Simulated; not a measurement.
## What a change does: single-point calculation on LaTiGe3

System: LaTiGe3 (P6₃/mmc, 10 atoms in the cell).
Method of the first run: DFT r2SCAN, scalar-relativistic, plane waves, PAW, no spin polarisation.

The structure derives from a Materials Project entry. Text and figures count atoms from 1; the logs count them from 0 in places.

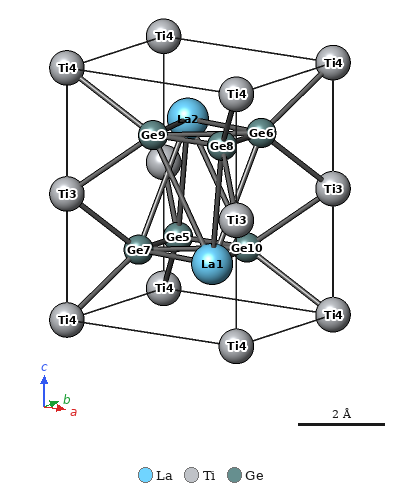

Fig. 1: The structure (ball-and-stick view of the cell of the calculation, seen slightly off an axis; atoms are numbered from 1 in the order of the input). An atom can appear more than once, as a periodic image.

**Input file, the first run**
```yaml
crystal:
  lattice:
    - [6.297816887, 0.0, 0.0]
    - [-3.1489084435, 5.4540694125, 0.0]
    - [0.0, 0.0, 5.93978851]
  atoms:
    - { symbol: La, position: [0.66666667, 0.33333333, 0.25] }
    - { symbol: La, position: [0.33333333, 0.66666667, 0.75] }
    - { symbol: Ti, position: [0.0, 0.0, 0.5] }
    - { symbol: Ti, position: [0.0, 0.0, 0.0] }
    - { symbol: Ge, position: [0.19767327, 0.80232673, 0.25] }
    - { symbol: Ge, position: [0.80232673, 0.60465346, 0.75] }
    - { symbol: Ge, position: [0.19767327, 0.39534654, 0.25] }
    - { symbol: Ge, position: [0.80232673, 0.19767327, 0.75] }
    - { symbol: Ge, position: [0.39534654, 0.19767327, 0.75] }
    - { symbol: Ge, position: [0.60465346, 0.80232673, 0.25] }
basis:
  ecutwfc: 500
  fft_grid_basis: typed
kpoints:
  mp_grid: { grid: [6, 6, 6] }
hamiltonian:
  xc: r2scan
  pseudopotentials: { kind: paw }
scf:
  occupations: { method: gaussian, width: 0.05 }
output:
  forces: true
  stress: true
  eigenvalues: true
  bader: true
  write_density: true
  volumetric_format: npy
  elf: true
```

Command:
```bash
dft run input.yaml --threads 2 --pin off --max-ram 4096MiB --backend cpu --events-out ev --progress --plain --runs-dir out
```

Hardware: 2 threads of Arm Neoverse N1, 98 GiB of memory available, shared host.

**Output, shortened to warnings, some set-up lines, iterations and results (the first run)**
```
Basis set: ecut = 500 eV, 5229 PW (Γ), exchange–correlation on 192×192×180 points (64 copies of the dense FFT grid, shifted against one another)
Symmetry: 24 space group operations
k-points: 28 of 216
Initial density: superposition of atomic densities (neutral atoms: chi_scale 0, normalization atom), corrected by the library's trained network
[...]
SCF iter   1: F=—  HF=-43363.230712 eV  |F-HF|=—  |Δ(HF+E_count)|=         —  Δρ=1.41e-2  dr2=6.85e-1  dr2_τ=4.43e-2  ethr=1.77e-3  ⟨swp⟩=6.2  Hψ=8911  notcnv=0  defer=23
SCF iter   2: F=—  HF=-43363.422700 eV  |F-HF|=—  |Δ(HF+E_count)|=   1.92e-1  Δρ=1.29e-2  dr2=8.18e-1  dr2_τ=3.35e-2  ethr=5.27e-4  ⟨swp⟩=3.5  Hψ=4688  notcnv=0  defer=188
SCF iter   3: F=—  HF=-43363.355026 eV  |F-HF|=—  |Δ(HF+E_count)|=   6.77e-2  Δρ=4.06e-3  dr2=6.44e-2  dr2_τ=1.36e-3  ethr=5.27e-4  ⟨swp⟩=3.1  Hψ=2659  notcnv=0  defer=188
SCF iter   4: F=—  HF=-43363.347240 eV  |F-HF|=—  |Δ(HF+E_count)|=   7.79e-3  Δρ=1.30e-3  dr2=7.50e-3  dr2_τ=1.59e-4  ethr=4.96e-5  ⟨swp⟩=3.3  Hψ=3562  notcnv=0  defer=188
SCF iter   5: F=—  HF=-43363.347097 eV  |F-HF|=—  |Δ(HF+E_count)|=   1.43e-4  Δρ=5.04e-4  dr2=6.99e-4  dr2_τ=2.19e-5  ethr=5.77e-6  ⟨swp⟩=2.4  Hψ=3751  notcnv=0  defer=187
SCF iter   6: F=—  HF=-43363.347241 eV  |F-HF|=—  |Δ(HF+E_count)|=   1.44e-4  Δρ=1.55e-4  dr2=6.88e-5  dr2_τ=1.37e-6  ethr=5.37e-7  ⟨swp⟩=2.0  Hψ=3724  notcnv=0  defer=187
SCF iter   7: F=—  HF=-43363.347202 eV  |F-HF|=—  |Δ(HF+E_count)|=   3.93e-5  Δρ=5.67e-5  dr2=9.45e-6  dr2_τ=2.24e-7  ethr=5.29e-8  ⟨swp⟩=2.1  Hψ=3784  notcnv=0  defer=186
SCF iter   8: F=—  HF=-43363.347201 eV  |F-HF|=—  |Δ(HF+E_count)|=   7.00e-7  Δρ=2.11e-5  dr2=1.49e-6  dr2_τ=1.79e-8  ethr=7.27e-9  ⟨swp⟩=2.0  Hψ=3551  notcnv=0  defer=186
SCF iter   9: F=-43363.347201 eV  HF=-43363.347201 eV  |F-HF|=8.07e-8  |Δ(HF+E_count)|=   2.91e-8  Δρ=5.35e-6  dr2=4.32e-8  dr2_τ=1.43e-9  ethr=7.69e-11  ⟨swp⟩=13.0  Hψ=13380 …
SCF 1 converged in 9 iterations: F = -43363.347201 eV  dr2 = 4.32e-8
SCF converged after 9 iterations
Free energy (F): -43363.347201 eV
Harris-Foulkes:  -43363.347201 eV  (|F-HF|=8.07e-8)
Internal energy: -43363.344770 eV  (E = F + TS)
E sigma→0 (E₀):  -43363.345985 eV
Entropy (-TS):   -0.002431 eV (-0.243 meV/atom)
Fermi energy:    12.561466 eV
--- Per-component energies (eV) ---
  E_band       = -1037.624488
  E_kinetic    = 1601.738721
  E_local      = -16218.893957  (includes V_loc(G=0)·N_el)
  E_nonlocal   = 2721.102471
  E_hartree    = 7118.819647
  E_xc         = -870.988636
  E_vxc        = -1002.424833  (∫ρ·V_xc dr)
  E_paw        = -25191.026402  (= ΣΔE_a)
  E_vpaw       = -2434.535834  (= ΣTr[D̂ρ^β])
  E_aug_tail   = 0.000292  (compensation charges beyond the density's cutoff)
  E_vtau       = 57.760491  (kinetic-family band-sum trace: ∫τ·v_τ [+ j·A + Jᵃ·Aᵃ] dr)
  E_ewald      = -12517.212422
  E_core_change = -6.884484  (= ΣΔE_core)
  E_smearing   = -0.002431  (= −TS)
  E_closure    = 0.000000  (closes the sum)
  Σ components = -43363.347201   (vs F -43363.347201, Δ=0.00e0)
--- Forces (eV/Å), atoms counted from 1 ---
  atom   1  La    -0.00000000     0.00000000     0.00000000
  atom   2  La     0.00000000     0.00000000     0.00000000
  atom   3  Ti    -0.00000000    -0.00000000    -0.00000000
  atom   4  Ti    -0.00000000     0.00000000     0.00000000
  atom   5  Ge     0.00091690    -0.00052937     0.00000000
  atom   6  Ge     0.00000000    -0.00105874     0.00000000
  atom   7  Ge     0.00000000     0.00105874     0.00000000
  atom   8  Ge    -0.00091690     0.00052937     0.00000000
  atom   9  Ge     0.00091690     0.00052937     0.00000000
  atom  10  Ge    -0.00091690    -0.00052937     0.00000000
  max |Σ_I F_I| component: 1.15e-17 eV/Å
--- Stress (GPa, compression-positive) ---
        0.162924       0.000000       0.000000
       -0.000000       0.162924       0.000000
        0.000000       0.000000       0.082380
  P = ⅓ Tr σ = 0.1361 GPa (1.361 kbar)
--- Bader charges: 10 sites ---
  site symbol  charge [e]  shift [e]
     0     La      1.5315     0.0000
     1     La      1.5315     0.0000
     2     Ti      1.2046     0.0029
     3     Ti      1.2046     0.0029
     4     Ge     -0.9121     0.0010
     5     Ge     -0.9120     0.0010
     6     Ge     -0.9120     0.0010
     7     Ge     -0.9121     0.0010
     8     Ge     -0.9120     0.0010
     9     Ge     -0.9120     0.0010
  estimated error of the sums over rays = 8.1e-4 e
```

The second run used a changed input.

**The two runs side by side**

| quantity | the first run | the second run |
| --- | --- | --- |
| outcome | converged | converged |
| free energy per atom (eV) | −4336.3347 | −4336.3338 |
| gap on the mesh (eV) | 0.00 | 0.00 |
| pressure (GPa) | 0.14 | 0.16 |
| largest force (eV/Å) | 0.001 | 0.352 |
| SCF iterations | 9 | 9 |
| irreducible k-points | 28 | 52 |
| plane waves at Γ | 5229 | 5229 |
| wall time (shared host) | 2.2 min | 4.6 min |

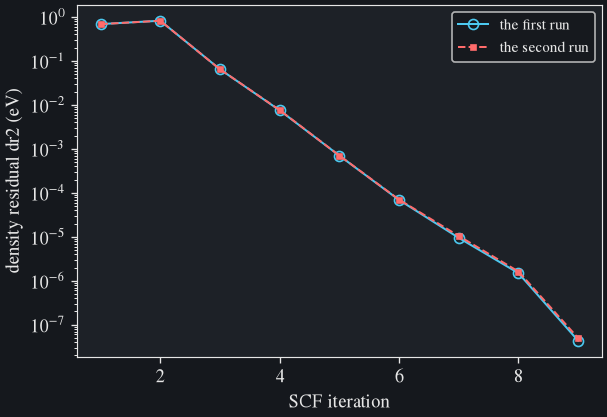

Fig. 2: Convergence of the two runs: density residual dr2 against the SCF iteration. The first run takes 9 iterations in all, and the second run takes 9.

What was changed in the input?

The change (lines with − go, lines with + come):
```diff
-    - { symbol: La, position: [0.33333333, 0.66666667, 0.75] }
+    - { symbol: La, position: [0.3379170634, 0.6758341368, 0.75] }
-  elf: true
```

With the same functional and potentials, the second run lies 0.9 meV per atom higher. The largest force goes from 0.001 to 0.352 eV/Å. The number of SCF iterations is the same. The irreducible k-points go from 28 to 52. On the same kind of shared host the second run took about 2.1 times as long.

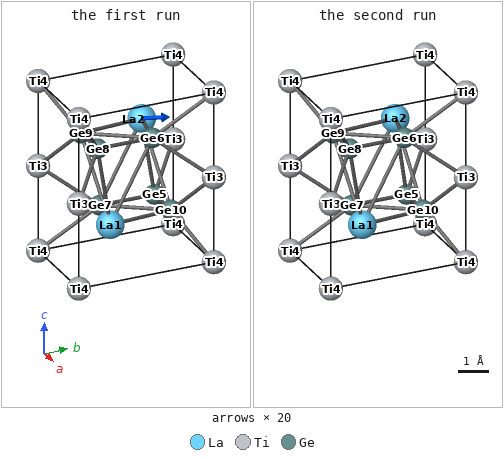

Fig. 3: The two input geometries at one scale (ball-and-stick view of the cell of the calculation, seen slightly off an axis). The blue arrows on the first give the shifts of the atoms relative to the cell, magnified 20 times. The largest move is that of La2, 0.050 Å. Ti and Ge stay in place. The lattice vectors keep their values. Among the contacts that change: La2–Ge8 3.167 → 3.121 Å, La2–Ge7 3.318 → 3.341 Å, La2–Ge10 3.318 → 3.307 Å.

**Output, shortened to warnings, some set-up lines, iterations and results (the second run)**
```
Basis set: ecut = 500 eV, 5229 PW (Γ), exchange–correlation on 192×192×180 points (64 copies of the dense FFT grid, shifted against one another)
Symmetry: 4 space group operations
k-points: 52 of 216 (time reversal used)
Initial density: superposition of atomic densities (neutral atoms: chi_scale 0, normalization atom), corrected by the library's trained network
[...]
SCF iter   1: F=—  HF=-43363.221729 eV  |F-HF|=—  |Δ(HF+E_count)|=         —  Δρ=1.41e-2  dr2=6.84e-1  dr2_τ=4.43e-2  ethr=1.77e-3  ⟨swp⟩=6.1  Hψ=16528  notcnv=0  defer=44
SCF iter   2: F=—  HF=-43363.413886 eV  |F-HF|=—  |Δ(HF+E_count)|=   1.92e-1  Δρ=1.29e-2  dr2=8.17e-1  dr2_τ=3.35e-2  ethr=5.26e-4  ⟨swp⟩=3.7  Hψ=8735  notcnv=0  defer=340
SCF iter   3: F=—  HF=-43363.346294 eV  |F-HF|=—  |Δ(HF+E_count)|=   6.76e-2  Δρ=4.06e-3  dr2=6.44e-2  dr2_τ=1.35e-3  ethr=5.26e-4  ⟨swp⟩=3.1  Hψ=4968  notcnv=0  defer=340
SCF iter   4: F=—  HF=-43363.338482 eV  |F-HF|=—  |Δ(HF+E_count)|=   7.81e-3  Δρ=1.30e-3  dr2=7.58e-3  dr2_τ=1.58e-4  ethr=4.95e-5  ⟨swp⟩=3.8  Hψ=6605  notcnv=0  defer=183
SCF iter   5: F=—  HF=-43363.338326 eV  |F-HF|=—  |Δ(HF+E_count)|=   1.55e-4  Δρ=5.05e-4  dr2=7.03e-4  dr2_τ=2.18e-5  ethr=5.83e-6  ⟨swp⟩=6.4  Hψ=11787  notcnv=0  defer=331
SCF iter   6: F=—  HF=-43363.338481 eV  |F-HF|=—  |Δ(HF+E_count)|=   1.55e-4  Δρ=1.61e-4  dr2=7.00e-5  dr2_τ=1.44e-6  ethr=5.41e-7  ⟨swp⟩=2.1  Hψ=7895  notcnv=0  defer=360
SCF iter   7: F=—  HF=-43363.338442 eV  |F-HF|=—  |Δ(HF+E_count)|=   3.97e-5  Δρ=6.39e-5  dr2=1.04e-5  dr2_τ=2.99e-7  ethr=5.38e-8  ⟨swp⟩=2.1  Hψ=6674  notcnv=0  defer=360
SCF iter   8: F=—  HF=-43363.338439 eV  |F-HF|=—  |Δ(HF+E_count)|=   2.64e-6  Δρ=2.22e-5  dr2=1.62e-6  dr2_τ=1.61e-8  ethr=8.02e-9  ⟨swp⟩=3.0  Hψ=8612  notcnv=0  defer=360
SCF iter   9: F=-43363.338439 eV  HF=-43363.338439 eV  |F-HF|=4.61e-8  |Δ(HF+E_count)|=   9.27e-9  Δρ=5.20e-6  dr2=4.95e-8  dr2_τ=9.31e-10  ethr=7.69e-11  ⟨swp⟩=15.7  …
SCF 1 converged in 9 iterations: F = -43363.338439 eV  dr2 = 4.95e-8
SCF converged after 9 iterations
Free energy (F): -43363.338439 eV
Harris-Foulkes:  -43363.338439 eV  (|F-HF|=4.61e-8)
Internal energy: -43363.335969 eV  (E = F + TS)
E sigma→0 (E₀):  -43363.337204 eV
Entropy (-TS):   -0.002470 eV (-0.247 meV/atom)
Fermi energy:    12.560852 eV
--- Per-component energies (eV) ---
  E_band       = -1037.646136
  E_kinetic    = 1601.779634
  E_local      = -16219.868782  (includes V_loc(G=0)·N_el)
  E_nonlocal   = 2721.103976
  E_hartree    = 7119.278380
  E_xc         = -871.001564
  E_vxc        = -1002.444864  (∫ρ·V_xc dr)
  E_paw        = -25191.024738  (= ΣΔE_a)
  E_vpaw       = -2434.525627  (= ΣTr[D̂ρ^β])
  E_aug_tail   = 0.000291  (compensation charges beyond the density's cutoff)
  E_vtau       = 57.762586  (kinetic-family band-sum trace: ∫τ·v_τ [+ j·A + Jᵃ·Aᵃ] dr)
  E_ewald      = -12516.718682
  E_core_change = -6.884484  (= ΣΔE_core)
  E_smearing   = -0.002470  (= −TS)
  E_closure    = 0.000000  (closes the sum)
  Σ components = -43363.338439   (vs F -43363.338439, Δ=0.00e0)
--- Forces (eV/Å), atoms counted from 1 ---
  atom   1  La     0.00000000     0.00555994     0.00000000
  atom   2  La     0.00000000    -0.35196606     0.00000000
  atom   3  Ti     0.00000000     0.01375451    -0.00048094
  atom   4  Ti     0.00000000     0.01375451     0.00048094
  atom   5  Ge    -0.01345917     0.00221261     0.00000000
  atom   6  Ge     0.00000000     0.01108879     0.00000000
  atom   7  Ge     0.00000000     0.02830268     0.00000000
  atom   8  Ge     0.06888711     0.13754641     0.00000000
  atom   9  Ge    -0.06888711     0.13754641     0.00000000
  atom  10  Ge     0.01345917     0.00221261     0.00000000
  max |Σ_I F_I| component: 1.24e-5 eV/Å
--- Stress (GPa, compression-positive) ---
        0.079203       0.000000       0.000000
        0.000000       0.306123       0.000000
        0.000000       0.000000       0.089716
  P = ⅓ Tr σ = 0.1583 GPa (1.583 kbar)
--- Bader charges: 10 sites ---
  site symbol  charge [e]  shift [e]
     0     La      1.5316     0.0000
     1     La      1.5307     0.0000
     2     Ti      1.2046     0.0029
     3     Ti      1.2046     0.0029
     4     Ge     -0.9147     0.0010
     5     Ge     -0.9158     0.0010
     6     Ge     -0.9065     0.0010
     7     Ge     -0.9099     0.0010
     8     Ge     -0.9099     0.0010
     9     Ge     -0.9147     0.0010
  estimated error of the sums over rays = 9.0e-4 e
```
